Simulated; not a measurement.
# C2H7O2Ta: one molecule under many settings, part 2 of 2

Gaussian basis; the settings change from run to run. The steps go on from the part before.

## (7) BLYP/def2-TZVP

Options: charge -1, multiplicity 2, atoms shaken by 0.03 Å, D4 dispersion.

Input file in.yaml:

```yaml
crystal:
  periodic: [false, false, false]
  atoms:
    - {symbol: C, position_ang: [-1.533054, 0.006110, -0.919825]}
    - {symbol: Ta, position_ang: [0.485206, 0.208307, -0.486181]}
    - {symbol: C, position_ang: [0.889187, -0.854425, 1.352932]}
    - {symbol: O, position_ang: [1.341061, -0.648809, -1.739417]}
    - {symbol: O, position_ang: [1.078328, 1.977708, -0.421272]}
    - {symbol: H, position_ang: [-2.190947, 0.541961, -0.190662]}
    - {symbol: H, position_ang: [-1.817913, -1.063276, -0.816638]}
    - {symbol: H, position_ang: [-1.858353, 0.313108, -1.982665]}
    - {symbol: H, position_ang: [0.418908, -0.393815, 2.261306]}
    - {symbol: H, position_ang: [2.043776, -1.018906, 1.488845]}
    - {symbol: H, position_ang: [0.462275, -1.871336, 1.267884]}
    - {symbol: H, position_ang: [0.883198, 2.818624, 0.160906]}
basis:
  gaussian: {orbitals: def2-TZVP}
total_charge: -1
magnetization: {spin_polarized: true, initial_magnetization: 1}
hamiltonian: {xc: {name: BLYP}, dispersion: d4}
```

Command:

```sh
$ dft run in.yaml --threads 4 --pin off --events-out ev --progress --plain --max-ram 11315MiB
```

Log:

```text
Functional definition: BLYP
  name "BLYP"
  cite "Becke, Phys. Rev. A 38, 3098 (1988) doi:10.1103/PhysRevA.38.3098"
  cite "Lee, Yang & Parr, Phys. Rev. B 37, 785 (1988) doi:10.1103/PhysRevB.37.785"
  parameter beta = 0.0042
  parameter a = 0.04918
  parameter b = 0.132
  parameter c = 0.2533
  parameter d = 0.349
  exchange = b88_x(beta = beta)
  correlation = lyp_c(a = a, b = b, c = c, d = d)
1307 factors; their error is unknown
mean field evaluation 1: about -7816.1760 eV, gradient 7.2e1 eV
mean field evaluation 2: about -7663.7893 eV, gradient 1.8e2 eV
mean field evaluation 4: about -7836.5419 eV, gradient 1.2e1 eV
mean field evaluation 8: about -7837.3468 eV, gradient 1.6e0 eV
mean field evaluation 16: about -7837.3272 eV, gradient 1.4e-2 eV
mean field evaluation 32: about -7836.1767 eV, gradient 2.5e0 eV
mean field -7837.32724813 eV, -288.0164640376 hartree, gradient 1.9e-5 eV, S^2 0.751586; 5 other end points of the search recorded, 0 dependent functions left out
reference -7837.32769764 eV, -288.0164805567 hartree; 25, 24 occupied and 181, 182 virtual orbitals, 1307 factors
Total energy: -7837.89287639 eV, -288.0372504927 hartree
```

Run time: 2.5 s. Hardware: 4 threads of AMD EPYC 9R45, shared host; peak memory 0.39 GiB.

⟨S²⟩ 0.752.

## (8) PBE/def2-TZVPD

Options: the search for lower states set to full.

Input file in.yaml:

```yaml
crystal:
  periodic: [false, false, false]
  atoms:
    - {symbol: C, position_ang: [-1.594611, -0.009924, -0.922034]}
    - {symbol: Ta, position_ang: [0.508708, 0.189969, -0.472353]}
    - {symbol: C, position_ang: [0.903814, -0.879897, 1.362104]}
    - {symbol: O, position_ang: [1.353497, -0.642211, -1.713303]}
    - {symbol: O, position_ang: [1.082217, 2.007026, -0.407697]}
    - {symbol: H, position_ang: [-2.221672, 0.545237, -0.215230]}
    - {symbol: H, position_ang: [-1.867397, -1.070840, -0.857867]}
    - {symbol: H, position_ang: [-1.840606, 0.321366, -1.935090]}
    - {symbol: H, position_ang: [0.457988, -0.384878, 2.232245]}
    - {symbol: H, position_ang: [1.973436, -1.010584, 1.550082]}
    - {symbol: H, position_ang: [0.468511, -1.884035, 1.282271]}
    - {symbol: H, position_ang: [0.853113, 2.763572, 0.130770]}
basis:
  gaussian: {orbitals: def2-TZVPD}
hamiltonian: {xc: {name: PBE}}
scf: {lower_state_search: full}
output: {forces: true}
```

The command is unchanged.

Log, cut to the lines that bear on the results:

```text
Functional definition: PBE
  name "PBE"
  cite "Perdew, Burke & Ernzerhof, Phys. Rev. Lett. 77, 3865 (1996) doi:10.1103/PhysRevLett.77.3865"
  parent pbe
[...]
1439 factors; their error is unknown
[...]
mean field -7833.84462848 eV, -287.8884801261 hartree, gradient 4.6e-5 eV, S^2 0.000000; 2 other end points of the search recorded, 0 dependent functions left out
[...]
reference -7833.84469301 eV, -287.8884824974 hartree; 24, 24 occupied and 236, 236 virtual orbitals, 1439 factors
Total energy: -7833.84469301 eV, -287.8884824974 hartree
Atom 0 at    -1.594611    -0.009924    -0.922034 Å, force     0.086268     0.017867    -0.006148 eV/Å
Atom 1 at     0.508708     0.189969    -0.472353 Å, force    -0.666536     0.205227     0.807095 eV/Å
Atom 2 at     0.903814    -0.879897     1.362104 Å, force     0.010445     0.044277    -0.075613 eV/Å
Atom 3 at     1.353497    -0.642211    -1.713303 Å, force     0.576180    -0.524732    -0.830249 eV/Å
Atom 4 at     1.082217     2.007026    -0.407697 Å, force     0.352837     0.009204    -0.382272 eV/Å
Atom 5 at    -2.221672     0.545237    -0.215230 Å, force    -0.123791     0.121340     0.148902 eV/Å
Atom 6 at    -1.867397    -1.070840    -0.857867 Å, force    -0.058447    -0.229228     0.005457 eV/Å
Atom 7 at    -1.840606     0.321366    -1.935090 Å, force    -0.070797     0.063425    -0.221640 eV/Å
Atom 8 at     0.457988    -0.384878     2.232245 Å, force    -0.092612     0.111075     0.177095 eV/Å
Atom 9 at     1.973436    -1.010584     1.550082 Å, force     0.231117    -0.042520     0.054215 eV/Å
Atom 10 at     0.468511    -1.884035     1.282271 Å, force    -0.086104    -0.219433    -0.019044 eV/Å
Atom 11 at     0.853113     2.763572     0.130770 Å, force    -0.158558     0.443498     0.342203 eV/Å
Dipole moment:    -0.422212     0.379814     0.606355 e Å
```

Wall time 3 s (4 threads of AMD EPYC 9R45, shared host); peak memory 0.83 GiB.

Largest force 1.139 eV/Å, dipole 3.99 D.

## (9) B97/def2-SVP

Set apart from the defaults: atoms shaken by 0.03 Å.

Input file in.yaml:

```yaml
crystal:
  periodic: [false, false, false]
  atoms:
    - {symbol: C, position_ang: [-1.617522, -0.047408, -0.956089]}
    - {symbol: Ta, position_ang: [0.487475, 0.188090, -0.478851]}
    - {symbol: C, position_ang: [0.864855, -0.895861, 1.371877]}
    - {symbol: O, position_ang: [1.392275, -0.574148, -1.712511]}
    - {symbol: O, position_ang: [1.049616, 2.044463, -0.441134]}
    - {symbol: H, position_ang: [-2.171778, 0.549268, -0.199438]}
    - {symbol: H, position_ang: [-1.838274, -1.096570, -0.807271]}
    - {symbol: H, position_ang: [-1.825277, 0.322758, -1.954566]}
    - {symbol: H, position_ang: [0.476972, -0.414422, 2.262576]}
    - {symbol: H, position_ang: [1.979706, -1.034832, 1.555422]}
    - {symbol: H, position_ang: [0.518441, -1.870204, 1.284430]}
    - {symbol: H, position_ang: [0.835676, 2.694683, 0.198939]}
basis:
  gaussian: {orbitals: def2-SVP}
hamiltonian: {xc: {name: B97}}
output: {forces: true}
```

Same command.

Log, cut to the lines that bear on the results:

```text
Functional definition: B97
  name "B97"
  cite "Becke, J. Chem. Phys. 107, 8554 (1997) doi:10.1063/1.475007"
[...]
      + integral(e_c_pw_opposite_spin*poly(b97_u_opposite, cos0, cos1, cos2))
1227 factors; integrals over basis functions are off by at most 1.3e-3 eV
[...]
mean field -7830.17803241 eV, -287.7537352057 hartree, gradient 5.0e-5 eV, S^2 0.000000; 0 other end points of the search recorded, 0 dependent functions left out
[...]
reference -7830.17807205 eV, -287.7537366624 hartree; 24, 24 occupied and 99, 99 virtual orbitals, 1227 factors
Total energy: -7830.17807205 eV, -287.7537366624 hartree
Atom 0 at    -1.617522    -0.047408    -0.956089 Å, force     0.826828     0.923352     0.884722 eV/Å
Atom 1 at     0.487475     0.188090    -0.478851 Å, force     0.030856     0.936058     0.642690 eV/Å
Atom 2 at     0.864855    -0.895861     1.371877 Å, force     2.467630     1.941562    -0.287084 eV/Å
Atom 3 at     1.392275    -0.574148    -1.712511 Å, force     0.292984    -0.571774    -0.584571 eV/Å
Atom 4 at     1.049616     2.044463    -0.441134 Å, force     0.111701    -1.492673    -0.943004 eV/Å
Atom 5 at    -2.171778     0.549268    -0.199438 Å, force    -0.115995    -0.093096    -0.195255 eV/Å
Atom 6 at    -1.838274    -1.096570    -0.807271 Å, force    -0.410686    -0.767025    -0.211033 eV/Å
Atom 7 at    -1.825277     0.322758    -1.954566 Å, force    -0.405897    -0.074267    -0.564322 eV/Å
Atom 8 at     0.476972    -0.414422     2.262576 Å, force    -0.460880     0.250955     0.562434 eV/Å
Atom 9 at     1.979706    -1.034832     1.555422 Å, force    -0.804659     0.281789    -0.236850 eV/Å
Atom 10 at     0.518441    -1.870204     1.284430 Å, force    -1.187108    -2.514172    -0.121470 eV/Å
Atom 11 at     0.835676     2.694683     0.198939 Å, force    -0.344776     1.179290     1.053743 eV/Å
Dipole moment:    -0.461076     0.304774     0.683198 e Å
```

It took 1.7 s on 4 threads of AMD EPYC 9R45, shared host; peak memory 0.36 GiB.

Largest force 3.153 eV/Å, dipole 4.22 D.

## (10) SPW92/x2c-TZVPPall

Set apart from the defaults: atoms shaken by 0.03 Å, high accuracy.

Input file in.yaml:

```yaml
crystal:
  periodic: [false, false, false]
  atoms:
    - {symbol: C, position_ang: [-1.572689, -0.049165, -0.902796]}
    - {symbol: Ta, position_ang: [0.515747, 0.222776, -0.522588]}
    - {symbol: C, position_ang: [0.923804, -0.886066, 1.324654]}
    - {symbol: O, position_ang: [1.321362, -0.679556, -1.756807]}
    - {symbol: O, position_ang: [1.106715, 2.045281, -0.416873]}
    - {symbol: H, position_ang: [-2.204128, 0.521402, -0.199242]}
    - {symbol: H, position_ang: [-1.888923, -1.082332, -0.856496]}
    - {symbol: H, position_ang: [-1.874220, 0.362713, -1.940572]}
    - {symbol: H, position_ang: [0.455535, -0.400148, 2.207088]}
    - {symbol: H, position_ang: [1.996108, -0.996165, 1.553075]}
    - {symbol: H, position_ang: [0.475691, -1.894914, 1.298135]}
    - {symbol: H, position_ang: [0.784647, 2.767864, 0.111667]}
basis:
  gaussian: {orbitals: x2c-TZVPPall}
hamiltonian: {xc: {name: SPW92}}
accuracy: high
```

Launched as before.

Log:

```text
Functional definition: SPW92
  name "SPW92"
  cite "Dirac, Proc. Camb. Phil. Soc. 26, 376 (1930) doi:10.1017/S0305004100016108"
  cite "Slater, Phys. Rev. 81, 385 (1951) doi:10.1103/PhysRev.81.385"
  cite "Perdew & Wang, Phys. Rev. B 45, 13244 (1992) doi:10.1103/PhysRevB.45.13244"
  exchange = slater_x
  correlation = pw_c
5571 factors; integrals over basis functions are off by at most 5.3e-8 eV
mean field evaluation 1: about -430627.1822 eV, gradient 1.4e2 eV
mean field evaluation 2: about -430337.5092 eV, gradient 3.8e2 eV
mean field evaluation 4: about -430656.4308 eV, gradient 5.0e1 eV
mean field evaluation 8: about -430660.6272 eV, gradient 3.4e0 eV
mean field evaluation 16: about -430660.6330 eV, gradient 3.4e-3 eV
mean field -430660.63300522 eV, -15826.4863506803 hartree, gradient 4.9e-8 eV, S^2 0.000000; 0 other end points of the search recorded, 0 dependent functions left out
reference -430660.63301107 eV, -15826.4863508952 hartree; 54, 54 occupied and 265, 265 virtual orbitals, 5571 factors
Total energy: -430660.63301107 eV, -15826.4863508952 hartree
Relativity: scalar
```

It took 8.5 s on 4 threads of AMD EPYC 9R45, shared host; peak memory 3 GiB.

## (11) All runs side by side

| level | charge | multiplicity | geometry | functions | energy (eV) | time |
| --- | --- | --- | --- | --- | --- | --- |
| PBEsol/def2-TZVP | 0 | 3 | relaxed | 206 | -7803.533 | 5.5 s |
| CAM-B3LYP/def2-TZVPP | 0 | 1 | relaxed | 278 | -7836.426 | 2.3 s |
| HF/def2-mTZVPP | 0 | 1 | scaled | 157 | -7770.399 | 1.2 s |
| r2SCAN50/def2-mTZVPP | 1 | 2 | relaxed | 157 | -7821.406 | 17 s |
| r2SCAN/ANO-RCC-VTZP | 0 | 1 | relaxed | 322 | -430975.998 | 9.5 s |
| BLYP/def2-TZVP | -1 | 2 | shaken | 206 | -7837.893 | 2.5 s |
| PBE/def2-TZVPD | 0 | 1 | relaxed | 260 | -7833.845 | 3 s |
| B97/def2-SVP | 0 | 1 | shaken | 123 | -7830.178 | 1.7 s |
| SPW92/x2c-TZVPPall | 0 | 1 | shaken | 319 | -430660.633 | 8.5 s |

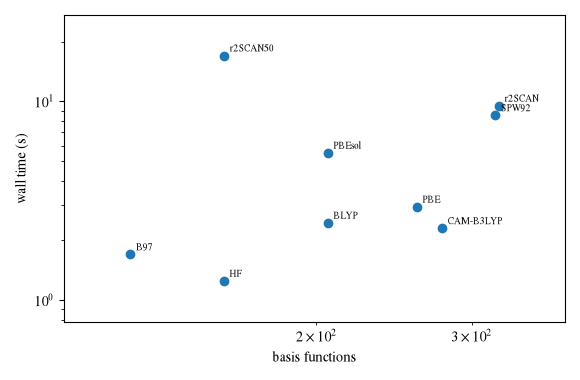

Wall time against the number of basis functions (shared host).

## (12) Summary of results

What follows sums up all 2 parts.

| quantity | value |
| --- | --- |
| runs | 9 |
| quickest | HF/def2-mTZVPP, 1.2 s |
| slowest | r2SCAN50/def2-mTZVPP, 17 s |
| spread of total energies, same state and geometry | 423142.2 eV |
| dipole, same state and geometry | 3.99 to 4.33 D |

**Reading.** Run time spans a factor of 14, from HF/def2-mTZVPP to r2SCAN50/def2-mTZVPP. The jobs differ in tasks and options as well as level. The totals spread over 423142 eV; they can't be compared across methods or bases. Some of these runs are scalar-relativistic and others not, which shifts the totals of all-electron atoms past neon by eV; core potentials, where a basis has them, take the core out of the total altogether. At the PBE0-D4/def2-TZVP geometry and in the same state, runs without warnings or point charges leave forces up to 1.14 eV/Å (PBE/def2-TZVPD), against 11.0 eV/Å where the atoms were moved. At that geometry and state the dipole changes by 9 % between the lowest and highest value.
